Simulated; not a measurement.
**Si3N4 (P6_3/m): the host for defect calculations**

Before any defect goes in: Si3N4 (P6_3/m) at rest, and how it screens a charge.

Calculated with an electronic-structure code; plane-wave PAW DFT, PBE; relaxation of the host's cell and atoms, in the first sound run; inputs show where later runs differ.

## 1. Starting point

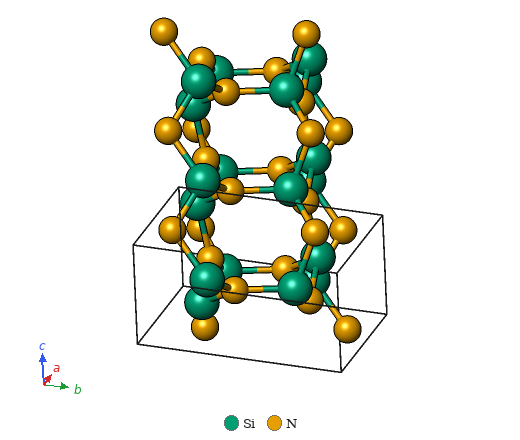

Start, viewed from a free direction; silicon teal, nitrogen orange. 1×1×3 cells are drawn.

Structure file:

```xyz
14
Lattice="7.6045 0.0000 0.0000 -3.8023 6.5857 0.0000 0.0000 0.0000 2.9052" Properties=species:S:1:pos:R:3 pbc="T T T"
Si   -1.3794    5.4329    2.1789
Si    2.2098    1.5218    0.7263
Si    4.0153    3.9110    0.7263
Si   -0.2130    2.6747    2.1789
Si    1.5924    5.0639    2.1789
Si    5.1817    1.1529    0.7263
N     0.0000    4.3905    2.1789
N     3.8023    2.1952    0.7263
N     4.8233    4.4115    2.1789
N    -1.4088    6.3829    0.7263
N     2.4298    4.6143    0.7263
N     1.3724    1.9714    2.1789
N    -1.0210    2.1743    0.7263
N     5.2111    0.2029    2.1789
```

## 2. Host cell relaxation

Cell and atoms are relaxed together, until forces and stress fall under their thresholds.

The input, cell/input.yaml:

```yaml
crystal:
  lattice:
    - [7.6045444, 0.0, 0.0]
    - [-3.8022722, 6.5857287, 0.0]
    - [0.0, 0.0, 2.9051991]
  atoms:
    - { symbol: Si, position: [0.23108243, 0.82494615, 0.75] }
    - { symbol: Si, position: [0.40613628, 0.23108243, 0.25] }
    - { symbol: Si, position: [0.82494615, 0.59386372, 0.25] }
    - { symbol: Si, position: [0.17505385, 0.40613628, 0.75] }
    - { symbol: Si, position: [0.59386372, 0.76891757, 0.75] }
    - { symbol: Si, position: [0.76891757, 0.17505385, 0.25] }
    - { symbol: "N", position: [0.33333333, 0.66666667, 0.75] }
    - { symbol: "N", position: [0.66666667, 0.33333333, 0.25] }
    - { symbol: "N", position: [0.96919449, 0.6698534, 0.75] }
    - { symbol: "N", position: [0.29934109, 0.96919449, 0.25] }
    - { symbol: "N", position: [0.6698534, 0.70065891, 0.25] }
    - { symbol: "N", position: [0.3301466, 0.29934109, 0.75] }
    - { symbol: "N", position: [0.03080551, 0.3301466, 0.25] }
    - { symbol: "N", position: [0.70065891, 0.03080551, 0.75] }
basis:
  ecutwfc: 420
  xc_grid: 2
hamiltonian:
  xc: pbe
kpoints:
  mp_grid: { grid: [4, 4, 10] }
scf:
  occupations: { method: fixed }
  max_iter: 100
relax:
  f_tol: 0.005
  max_steps: 60
  cell: {}
output:
  forces: true
  stress: true
checkpoint:
  write: "../cell.run"
  compress: false
  write_wavefunctions: false
  write_every: 100000
```

Launch:

```sh
> dft run input.yaml --threads 4 --pin off --max-ram 9420MiB --backend cpu --events-out ev --progress --plain --runs-dir out
```

Numbers of over 12 decimals in the logs are rounded to 6 here.

The program printed:

```text
[... repeated set-up lines and file paths are left out, and long positions are rounded to six places ...]
Engine: dft, aarch64-unknown-linux-gnu
Pseudopotentials: kind: paw
Pseudopotential: Si, paw, valence charge 4, recommended cutoff 420 eV (normal), Si.paw
Pseudopotential: N, paw, valence charge 5, recommended cutoff 420 eV (normal), N.paw
Functional definition: PBE
  parameter kappa = 0.804
  parameter beta = 0.066725
  exchange = pbe_x(kappa = kappa, mu = beta*pi^2/3)
  correlation = pbe_c(beta = beta)
Crystal: 14 atoms, lattice volume = 145.497 Å³
Basis set: ecut = 420 eV, 2823 PW (Γ), exchange–correlation on 108×108×40 points (8 copies of the dense FFT grid, shifted against one another)
Bands: 46, of which v1, the nominal top of the filled ones, is band 32 counted from 1 (31 counted from 0)
Symmetry: 12 space group operations
Space group: P63/m (ITA 176), of the structure as read, at distance tolerance 5.3e-5 Å
k-points: 24 of 160
Non-local potential: Si, projectors of the file, l = 0: 2, l = 1: 2, l = 2: 2
Non-local potential: N, projectors of the file, l = 0: 2, l = 1: 2, l = 2: 1
PAW form: soft (Blöchl's): semilocal exchange-correlation on the pseudo side does not see the compensation charge
PAW one-centre angular grid: Si, 110 points (default); XC on 64 Gauss nodes
PAW one-centre angular grid: N, 110 points (default); XC on 64 Gauss nodes
Initial density: superposition of atomic densities (neutral atoms: chi_scale 0, normalization atom), corrected by the library's trained network
Initial wavefunctions: pseudopotential atomic-orbital guess
Functional: x = pbe(κ = 0.804, μ = 0.219515), c = pbe(β = 0.066725)
SCF iter   1: F=—  HF=-6901.748236 eV  |F-HF|=—  |Δ(HF+E_count)|=         —  Δρ=1.53e-3  dr2=1.12e-3  ethr=1.77e-3  ⟨swp⟩=5.0  Hψ=4587  notcnv=0  defer=277
preconditioner: auto → Resta (q_TF=auto, 2.379 Å⁻¹)  ε∞=3.9  [insulator: Δε(μ)=4.349 eV  Ē_g=14.386 eV  n_scr=32 (ndim 8)  ℏωp=24.6 eV  f_vac=0.034  ε∞_Penn≈3.9]
SCF iter   2: F=—  HF=-6901.750105 eV  |F-HF|=—  |Δ(HF+E_count)|=   1.87e-3  Δρ=8.44e-4  dr2=3.94e-4  ethr=1.74e-6  ⟨swp⟩=2.9  Hψ=2376  notcnv=0  defer=288
SCF iter   3: F=—  HF=-6901.750936 eV  |F-HF|=—  |Δ(HF+E_count)|=   8.31e-4  Δρ=2.35e-4  dr2=6.60e-5  ethr=6.16e-7  ⟨swp⟩=2.0  Hψ=1722  notcnv=0  defer=166
automatic band count: iteration 3 solves 41 bands in place of 46: the levels show a gap, and the empty bands left out lie too high to hold charge; the band table lists the bands solved (type scf.n_extra_bands for more)
SCF iter   4: F=—  HF=-6901.750862 eV  |F-HF|=—  |Δ(HF+E_count)|=   7.44e-5  Δρ=6.02e-5  dr2=5.65e-6  ethr=1.03e-7  ⟨swp⟩=2.0  Hψ=1605  notcnv=0  defer=142
SCF iter   5: F=—  HF=-6901.750867 eV  |F-HF|=—  |Δ(HF+E_count)|=   4.61e-6  Δρ=2.50e-5  dr2=1.39e-6  ethr=8.82e-9  ⟨swp⟩=2.7  Hψ=1583  notcnv=0  defer=143
SCF iter   6: F=—  HF=-6901.750869 eV  |F-HF|=—  |Δ(HF+E_count)|=   1.95e-6  Δρ=1.20e-5  dr2=2.26e-7  ethr=2.18e-9  ⟨swp⟩=2.2  Hψ=1623  notcnv=0  defer=145
SCF iter   7: F=-6901.750869 eV  HF=-6901.750869 eV  |F-HF|=2.67e-8  |Δ(HF+E_count)|=   8.63e-8  Δρ=5.51e-6  dr2=3.67e-8  ethr=1.56e-10  ⟨swp⟩=5.0  Hψ=3732  notcnv=0
SCF 1 converged in 7 iterations: F = -6901.750869 eV  dr2 = 3.67e-8
  greatest PAW one-centre occupation: 0.792 electrons in one spin orbital (limit 2), on the N atom at site 7 (counted from 0), in its partial waves of l = 0
relax step   1: F+E_penalty+E_count = -6901.75086869 eV  Δ(F+E_penalty+E_count) = +0.000e0 eV  max|allowed force component| = 4.565e-2 eV/Å  Δτ_max = 0.0000 Å  P = +5.725 GPa  Ω = 145.497 Å³  (7 SCF iters, dr2 threshold 1.00e-7 eV, accepted)
[... the SCF cycles and remarks between the steps are left out from here to the last step ...]
relax step   2: F+E_penalty+E_count = -6901.78944832 eV  Δ(F+E_penalty+E_count) = -3.858e-2 eV  max|allowed force component| = 3.025e-2 eV/Å  Δτ_max = 0.0023 Å  P = +2.780 GPa  Ω = 147.157 Å³  energy of the carried Pulay correction = -4.812e-3 eV  (5 SCF iters, dr2 threshold 1.40e-6 eV, accepted)
relax step   3: F+E_penalty+E_count = -6901.79900498 eV  Δ(F+E_penalty+E_count) = -9.557e-3 eV  max|allowed force component| = 1.212e-2 eV/Å  Δτ_max = 0.0007 Å  P = +0.093 GPa  Ω = 148.726 Å³  energy of the carried Pulay correction = -9.312e-3 eV  (6 SCF iters, dr2 threshold 1.40e-6 eV, accepted)
relax step   4: F+E_penalty+E_count = -6901.79891791 eV  Δ(F+E_penalty+E_count) = +8.707e-5 eV  max|allowed force component| = 6.223e-3 eV/Å  Δτ_max = 0.0007 Å  P = +0.001 GPa  Ω = 148.775 Å³  energy of the carried Pulay correction = -9.451e-3 eV  (5 SCF iters, dr2 threshold 3.51e-8 eV, accepted)
relax step   5: F+E_penalty+E_count = -6901.79894236 eV  Δ(F+E_penalty+E_count) = -2.445e-5 eV  max|allowed force component| = 5.172e-4 eV/Å  Δτ_max = 0.0007 Å  P = -0.000 GPa  Ω = 148.770 Å³  energy of the carried Pulay correction = -9.437e-3 eV  (5 SCF iters, dr2 threshold 2.42e-9 eV, accepted)
relax step   6: F+E_penalty+E_count = -6901.80974699 eV  Δ(F+E_penalty+E_count) = -1.080e-2 eV  max|allowed force component| = 5.508e-4 eV/Å  Δτ_max = 0.0000 Å  P = +0.123 GPa  Ω = 148.770 Å³  stress off target by 1.32e-1 GPa  SCF on the basis re-selected at this cell (its energy is not comparable with the rows above)  (5 SCF iters)
relax step   7: F+E_penalty+E_count = -6901.80954728 eV  Δ(F+E_penalty+E_count) = +1.997e-4 eV  max|allowed force component| = 1.778e-3 eV/Å  Δτ_max = 0.0003 Å  P = -0.001 GPa  Ω = 148.850 Å³  energy of the carried Pulay correction = -2.287e-4 eV  (4 SCF iters, dr2 threshold 4.34e-8 eV, accepted)
iter 1 solved again at ethr=6.57e-8 eV; its pass at ethr=3.10e-3 eV (dr2=4.20e-5 eV) is discarded
SCF iter   1: F=—  HF=-6901.809874 eV  |F-HF|=—  |Δ(HF+E_count)|=         —  Δρ=5.66e-6  dr2=3.97e-8  ethr=6.57e-8  ⟨swp⟩=4.0  Hψ=7596  notcnv=0  defer=286
SCF iter   2: F=—  HF=-6901.809774 eV  |F-HF|=—  |Δ(HF+E_count)|=   1.00e-4  Δρ=3.00e-6  dr2=1.45e-8  ethr=6.20e-11  ⟨swp⟩=3.0  Hψ=2360  notcnv=0  defer=280
SCF iter   3: F=—  HF=-6901.809774 eV  |F-HF|=—  |Δ(HF+E_count)|=   9.86e-9  Δρ=1.48e-6  dr2=5.09e-9  ethr=2.26e-11  ⟨swp⟩=2.7  Hψ=1410  notcnv=0  defer=280
SCF iter   4: F=—  HF=-6901.809774 eV  |F-HF|=—  |Δ(HF+E_count)|=   6.25e-9  Δρ=6.89e-7  dr2=6.90e-10  ethr=7.96e-12  ⟨swp⟩=2.1  Hψ=1438  notcnv=0  defer=280
SCF iter   5: F=—  HF=-6901.809774 eV  |F-HF|=—  |Δ(HF+E_count)|=  3.47e-10  Δρ=4.98e-7  dr2=1.67e-10  ethr=1.08e-12  ⟨swp⟩=2.0  Hψ=1526  notcnv=0  defer=280
SCF iter   6: F=-6901.809774 eV  HF=-6901.809774 eV  |F-HF|=2.73e-12  |Δ(HF+E_count)|=  1.86e-10  Δρ=1.79e-7  dr2=3.15e-11  ethr=1.00e-12  ⟨swp⟩=4.3  Hψ=3445  notcnv=0
SCF 8 converged in 6 iterations: F = -6901.809774 eV  dr2 = 3.15e-11
relax step   8: F+E_penalty+E_count = -6901.80977408 eV  Δ(F+E_penalty+E_count) = -2.268e-4 eV  max|allowed force component| = 1.825e-3 eV/Å  Δτ_max = 0.0000 Å  P = +0.001 GPa  Ω = 148.850 Å³  stress off target by 2.25e-2 GPa  SCF on the basis re-selected at this cell (its energy is not comparable with the rows above)  (6 SCF iters)
basis re-selected at this cell: Δ(F+E_penalty+E_count) = -2.268e-4 eV, ΔP = +0.001 GPa vs the last step (what re-selecting the basis moved, of the pressure what is left beyond the Pulay correction that the steps carried, after the strain that the cell walked [...]
SCF converged after 6 iterations
Free energy (F): -6901.809774 eV
Harris-Foulkes:  -6901.809774 eV  (|F-HF|=2.73e-12)
Internal energy: -6901.809774 eV  (E = F + TS)
E sigma→0 (E₀):  -6901.809774 eV
Fermi energy:    8.020860 eV
--- Per-component energies (eV) ---
  E_band       = 50.655410
  E_kinetic    = 1346.407353
  E_local      = -2166.873871  (includes V_loc(G=0)·N_el)
  E_nonlocal   = 508.095472
  E_hartree    = 723.249631
  E_xc         = -825.419697
  E_vxc        = -910.060186  (∫ρ·V_xc dr)
  E_paw        = -4099.823833  (= ΣΔE_a)
  E_vpaw       = -173.413359  (= ΣTr[D̂ρ^β])
  E_aug_tail   = 0.000832  (compensation charges beyond the density's cutoff)
  E_ewald      = -2387.445661
  E_smearing   = -0.000000  (= −TS)
  E_closure    = 0.000000  (closes the sum)
  Σ components = -6901.809774   (vs F -6901.809774, Δ=0.00e0)
--- Forces (eV/Å), atoms counted from 1 ---
  atom   1  Si    -0.00113169     0.00145409     0.00000000
  atom   2  Si    -0.00182513    -0.00025303     0.00000000
  atom   3  Si     0.00069344     0.00170712     0.00000000
  atom   4  Si    -0.00069344    -0.00170712     0.00000000
  atom   5  Si     0.00182513     0.00025303     0.00000000
  atom   6  Si     0.00113169    -0.00145409     0.00000000
  atom   7  N     -0.00000000     0.00000000     0.00000000
  atom   8  N      0.00000000    -0.00000000     0.00000000
  atom   9  N     -0.00027140    -0.00012553     0.00000000
  atom  10  N     -0.00002699    -0.00029781     0.00000000
  atom  11  N     -0.00024441     0.00017228     0.00000000
  atom  12  N      0.00024441    -0.00017228     0.00000000
  atom  13  N      0.00027140     0.00012553     0.00000000
  atom  14  N      0.00002699     0.00029781     0.00000000
  max |Σ_I F_I| component: 3.94e-18 eV/Å
--- Stress (GPa, compression-positive) ---
       -0.010249       0.000000       0.000000
       -0.000000      -0.010249       0.000000
        0.000000       0.000000       0.022466
  P = ⅓ Tr σ = 0.0007 GPa (0.007 kbar)
--- Relaxed structure (6 steps of the walk, 6 accepted, 2 SCFs on fresh bases) ---
  F+E_penalty+E_count = -6901.80977408 eV   max|allowed force component| = 1.825e-3 eV/Å   (the final SCF, on the basis selected at the relaxed cell)
  cell:  # Å, volume = 148.8496 Å³
    - [7.663922, 3.1498149775147543e-19, 0.0]
    - [-3.831961, 6.637151, 0.0]
    - [0.0, 0.0, 2.926273]
  atoms:
    - { symbol: Si, position: [0.231083, 0.824973, 0.750000] }
    - { symbol: Si, position: [0.406110, 0.231083, 0.250000] }
    - { symbol: Si, position: [0.824973, 0.593890, 0.250000] }
    - { symbol: Si, position: [0.175027, 0.406110, 0.750000] }
    - { symbol: Si, position: [0.593890, 0.768917, 0.750000] }
    - { symbol: Si, position: [0.768917, 0.175027, 0.250000] }
    - { symbol: N, position: [0.333333, 0.666667, 0.750000] }
    - { symbol: N, position: [0.666667, 0.333333, 0.250000] }
    - { symbol: N, position: [0.969165, 0.669992, 0.750000] }
    - { symbol: N, position: [0.299172, 0.969165, 0.250000] }
    - { symbol: N, position: [0.669992, 0.700828, 0.250000] }
    - { symbol: N, position: [0.330008, 0.299172, 0.750000] }
    - { symbol: N, position: [0.030835, 0.330008, 0.250000] }
    - { symbol: N, position: [0.700828, 0.030835, 0.750000] }
```

Wall time 20 s (4 threads of Arm Neoverse V1, shared host); peak memory 0.56 GiB.

Step by step:

```csv
step,energy less that of the first step (eV),largest force component (eV/Å),pressure (GPa),volume (Å³)
1,0.0000,0.0456,5.73,145.50
2,-0.0386,0.0302,2.78,147.16
3,-0.0481,0.0121,0.09,148.73
4,-0.0480,0.0062,0.00,148.78
5,-0.0481,0.0005,0.00,148.77
6,-0.0589,0.0006,0.12,148.77
7,-0.0587,0.0018,0.00,148.85
8*,-0.0589,0.0018,0.00,148.85
```

Relaxation steps marked * repeat the geometry before them on a plane-wave basis chosen anew for their cell, so energy and pressure can jump there. The log counts 2 steps on a newly chosen plane-wave basis, not all of them marked here; energy and pressure can jump at such steps.

Forces are held to the 12 operations that the run works with; a distortion that breaks them can't arise in this run.

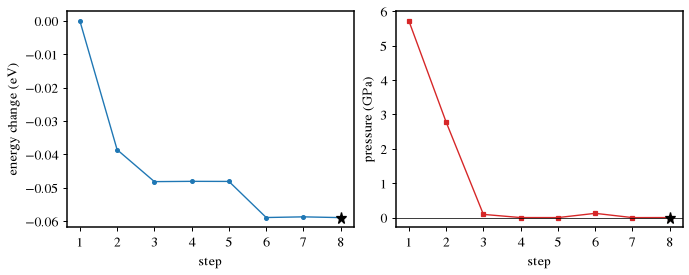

Energy and pressure along the relaxation. Stars mark steps on a basis chosen anew.

```csv
"conventional cell, symmetrised",before,after,change
a (Å),7.605,7.664,+0.8 %
b (Å),7.605,7.664,+0.8 %
c (Å),2.905,2.926,+0.7 %
volume (Å³/atom),10.39,10.63,+2.3 %
```

Final coordinates:

```xyz
14
Lattice="7.6639 0.0000 0.0000 -3.8320 6.6372 0.0000 0.0000 0.0000 2.9263" Properties=species:S:1:pos:R:3 pbc="T T T"
Si   -1.3903    5.4755    2.1947
Si    2.2269    1.5337    0.7316
Si    4.0468    3.9417    0.7316
Si   -0.2148    2.6954    2.1947
Si    1.6051    5.1034    2.1947
Si    5.2222    1.1617    0.7316
N     0.0000    4.4248    2.1947
N     3.8320    2.2124    0.7316
N     4.8602    4.4468    2.1947
N    -1.4210    6.4325    0.7316
N     2.4492    4.6515    0.7316
N     1.3827    1.9857    2.1947
N    -1.0283    2.1903    0.7316
N     5.2529    0.2047    2.1947
```

This step gave:

| Item | Value |
| --- | --- |
| pressure | 6.56e-4 GPa |

The relaxation ends with a largest force component of 0.0018 eV/Å and a pressure of 0.00 GPa.

(Continued in part 2 of 3.)

[Logs are printed without paths, hosts, clocks, repeated set-up lines and the standing remarks that a program may print on its own settings, such as how far it seeks lower states.]

[Hosts, paths, dates, database ids (printed as entryN), source tags and the programs' standing remarks are cut or masked in the printed files.]

[Runs of the host that timed out are not shown.]

[For some hosts the program warned that the k-mesh of the response run may be too coarse for force constants and the static dielectric constant; such warnings are not always shown.]
